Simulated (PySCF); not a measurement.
# NH (SMILES [NH]) at UPBE0/aug-cc-pVTZ

What is the vertical ionisation energy of NH at UPBE0/aug-cc-pVTZ? Input form: a Python script.

Program for the calculation: PySCF 2.14.0.

3 further runs of the same task are left out: 3 set aside as unsound or not needed. Runs told in other sessions of the task aren't counted.

## 1. Starting point

NH has 2 atoms, charge 0, and is taken as a triplet. SMILES: `[NH]`. Geometry: the measured bond length.

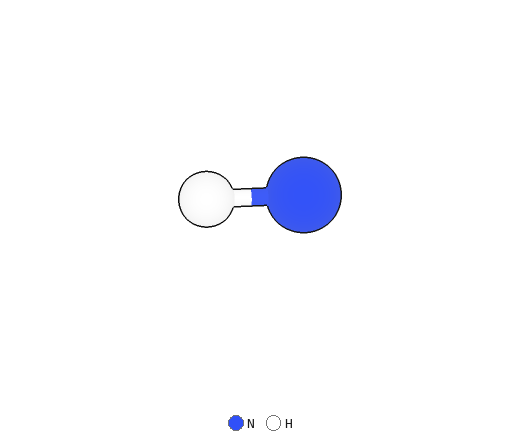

Viewed from a chosen angle; nitrogen blue, hydrogen white.

## 2. A single-point energy at UPBE0/aug-cc-pVTZ

Input file job.py:

```python
# imidogen
from pyscf import gto, dft

mol = gto.M(
    atom='''
N      0.000000     0.000000     0.000000
H      0.000000     0.000000     1.958153
''',
    spin=2,
    max_memory=1860,
    unit='bohr',
    verbose=4,
    basis='aug-cc-pvtz',
)

mf = dft.UKS(mol)
mf.xc = 'pbe0'
mf.conv_tol = 1e-10
mf.grids.level = 5
mf.kernel()
if not mf.converged:
    mf = mf.newton().run(mf.mo_coeff, mf.mo_occ)

e_tot = mf.e_tot
print('E(%s) = %.9f' % ('PBE0', e_tot))
```

The run is started by

```console
OMP_NUM_THREADS=1 python job.py
```

Standard output:

```text
PySCF version 2.14.0

[INPUT] num. atoms = 2
[INPUT] num. electrons = 8
[INPUT] charge = 0
[INPUT] spin (= nelec alpha-beta = 2S) = 2
[INPUT] symmetry False subgroup None
[INPUT] Mole.unit = bohr
[INPUT] Symbol           X                Y                Z      unit          X                Y                Z       unit  Magmom
[INPUT]  1 N      0.000000000000   0.000000000000   0.000000000000 AA    0.000000000000   0.000000000000   0.000000000000 Bohr   0.0
[INPUT]  2 H      0.000000000000   0.000000000000   1.036209943095 AA    0.000000000000   0.000000000000   1.958153000000 Bohr   0.0

nuclear repulsion = 3.57479727069335
number of shells = 22
number of NR pGTOs = 83
number of NR cGTOs = 69
basis = aug-cc-pvtz
ecp = {}

******** <class 'pyscf.dft.uks.UKS'> ********
method = UKS
initial guess = minao
damping factor = 0
level_shift factor = 0
DIIS = <class 'pyscf.scf.diis.CDIIS'>
diis_start_cycle = 1
diis_space = 8
diis_damp = 0
SCF conv_tol = 1e-10
SCF conv_tol_grad = None
SCF max_cycles = 50
direct_scf = True
direct_scf_tol = 1e-13
number electrons alpha = 5  beta = 3
XC library pyscf.dft.libxc version 7.0.0
    S. Lehtola, C. Steigemann, M. J.T. Oliveira, and M. A.L. Marques.,  SoftwareX 7, 1–5 (2018)
XC functionals = pbe0
radial grids:
    Treutler-Ahlrichs [JCP 102, 346 (1995); DOI:10.1063/1.469408] (M4) radial grids

becke partition: Becke, JCP 88, 2547 (1988); DOI:10.1063/1.454033
pruning grids: <function nwchem_prune>
grids dens level: 5
symmetrized grids: False
atomic radii adjust function: <function treutler_atomic_radii_adjust>
small_rho_cutoff = 0
Set gradient conv threshold to 1e-05
tot grids = 65656
init E= -54.9712433862989
[... the frontier-level lines of each cycle are left out ...]


cycle= 1 E= -55.1660905892624  delta_E= -0.195  |g|= 0.149  |ddm|= 0.619
cycle= 2 E= -55.1759078104755  delta_E= -0.00982  |g|= 0.0891  |ddm|= 0.127
cycle= 3 E= -55.1789970592431  delta_E= -0.00309  |g|= 0.0233  |ddm|= 0.0582
cycle= 4 E= -55.1792952149619  delta_E= -0.000298  |g|= 0.00676  |ddm|= 0.0195
cycle= 5 E= -55.1793226679569  delta_E= -2.75e-05  |g|= 0.000908  |ddm|= 0.00651
cycle= 6 E= -55.1793237980128  delta_E= -1.13e-06  |g|= 0.000211  |ddm|= 0.00172
cycle= 7 E= -55.1793238796323  delta_E= -8.16e-08  |g|= 3.72e-05  |ddm|= 0.000439
cycle= 8 E= -55.1793238823073  delta_E= -2.68e-09  |g|= 3.51e-06  |ddm|= 7.63e-05
cycle= 9 E= -55.1793238823217  delta_E= -1.44e-11  |g|= 3.94e-07  |ddm|= 5.14e-06
Extra cycle  E= -55.1793238823216  delta_E= 7.11e-14  |g|= 1.45e-07  |ddm|= 6.76e-07
converged SCF energy = -55.1793238823216  <S^2> = 2.0064192  2S+1 = 3.0042764
E(PBE0) = -55.179323882
```

It took 4.8 s on 1 thread of Arm Neoverse V1, shared host; peak memory 0.32 GiB.

## 3. The doublet cation at the same level

Input file input.xyz:

```xyz
2

N      0.000000     0.000000     0.000000
H      0.000000     0.000000     1.036210
```

Input file input.py:

```python
from pyscf import gto, dft

system = gto.M(
    atom='input.xyz',
    basis='aug-cc-pvtz',
    charge=1,
    max_memory=1860,
    spin=1,
    verbose=4,
)

mf = dft.UKS(system, xc='pbe0')
mf.grids.level = 5
mf.conv_tol = 1e-10
mf.kernel()
if not mf.converged:
    mf = mf.newton().run(mf.mo_coeff, mf.mo_occ)

e_tot = mf.e_tot
print('E(%s) = %.9f' % ('PBE0', e_tot))
```

The run is started by

```console
OMP_NUM_THREADS=1 python input.py
```

Standard output:

```text
PySCF version 2.14.0

[INPUT] num. atoms = 2
[INPUT] num. electrons = 7
[INPUT] charge = 1
[INPUT] spin (= nelec alpha-beta = 2S) = 1
[INPUT] symmetry False subgroup None
[INPUT] Mole.unit = angstrom
[INPUT] Symbol           X                Y                Z      unit          X                Y                Z       unit  Magmom
[INPUT]  1 N      0.000000000000   0.000000000000   0.000000000000 AA    0.000000000000   0.000000000000   0.000000000000 Bohr   0.0
[INPUT]  2 H      0.000000000000   0.000000000000   1.036210000000 AA    0.000000000000   0.000000000000   1.958153107536 Bohr   0.0

nuclear repulsion = 3.57479707437682
number of shells = 22
number of NR pGTOs = 83
number of NR cGTOs = 69
basis = aug-cc-pvtz
ecp = {}

******** <class 'pyscf.dft.uks.UKS'> ********
method = UKS
initial guess = minao
damping factor = 0
level_shift factor = 0
DIIS = <class 'pyscf.scf.diis.CDIIS'>
diis_start_cycle = 1
diis_space = 8
diis_damp = 0
SCF conv_tol = 1e-10
SCF conv_tol_grad = None
SCF max_cycles = 50
direct_scf = True
direct_scf_tol = 1e-13
number electrons alpha = 4  beta = 3
XC library pyscf.dft.libxc version 7.0.0
    S. Lehtola, C. Steigemann, M. J.T. Oliveira, and M. A.L. Marques.,  SoftwareX 7, 1–5 (2018)
XC functionals = pbe0
radial grids:
    Treutler-Ahlrichs [JCP 102, 346 (1995); DOI:10.1063/1.469408] (M4) radial grids

becke partition: Becke, JCP 88, 2547 (1988); DOI:10.1063/1.454033
pruning grids: <function nwchem_prune>
grids dens level: 5
symmetrized grids: False
atomic radii adjust function: <function treutler_atomic_radii_adjust>
small_rho_cutoff = 0
Set gradient conv threshold to 1e-05
tot grids = 65656
init E= -54.9712433570875

[... the frontier-level lines of each cycle are left out ...]



cycle= 1 E= -54.5753774712325  delta_E= 0.396  |g|= 0.414  |ddm|= 0.63
cycle= 2 E= -54.6450868003738  delta_E= -0.0697  |g|= 0.271  |ddm|= 0.417
cycle= 3 E= -54.6738299749311  delta_E= -0.0287  |g|= 0.0161  |ddm|= 0.164
cycle= 4 E= -54.6739570184438  delta_E= -0.000127  |g|= 0.00386  |ddm|= 0.0117
cycle= 5 E= -54.6739653365349  delta_E= -8.32e-06  |g|= 0.000842  |ddm|= 0.00441
cycle= 6 E= -54.6739658966185  delta_E= -5.6e-07  |g|= 0.000175  |ddm|= 0.000952
cycle= 7 E= -54.6739659397283  delta_E= -4.31e-08  |g|= 3.46e-05  |ddm|= 0.000305
cycle= 8 E= -54.6739659417781  delta_E= -2.05e-09  |g|= 5.32e-06  |ddm|= 7.02e-05
cycle= 9 E= -54.6739659419621  delta_E= -1.84e-10  |g|= 4.82e-06  |ddm|= 1.69e-05
cycle= 10 E= -54.673965942128  delta_E= -1.66e-10  |g|= 4.82e-06  |ddm|= 1.55e-05
cycle= 11 E= -54.673965942212  delta_E= -8.4e-11  |g|= 4.82e-06  |ddm|= 7.83e-06
Extra cycle  E= -54.6739659423642  delta_E= -1.52e-10  |g|= 4.82e-06  |ddm|= 1.42e-05
converged SCF energy = -54.6739659423642  <S^2> = 0.75274964  2S+1 = 2.0027478
E(PBE0) = -54.673965942
```

It took 5.4 s on 1 thread of Arm Neoverse V1, shared host; peak memory 0.32 GiB.

## 4. Outcome

Level: UPBE0/aug-cc-pVTZ.

```
                                          quantity         value
                          triplet NH: total energy  -55.17932 Eh
                         triplet NH: dipole moment        1.53 D
    triplet NH: HOMO energy (highest over α and β)      -9.77 eV
     triplet NH: LUMO energy (lowest over α and β)      -2.59 eV
                                  triplet NH: ⟨S²⟩         2.006
                      doublet cation: total energy  -54.67397 Eh
doublet cation: HOMO energy (highest over α and β)     -22.58 eV
 doublet cation: LUMO energy (lowest over α and β)     -17.71 eV
                              doublet cation: ⟨S²⟩         0.753
vertical ionisation energy (to the doublet cation)     13.751 eV
```

What this shows: The vertical ionisation energy comes to 13.75 eV (1327 kJ/mol).
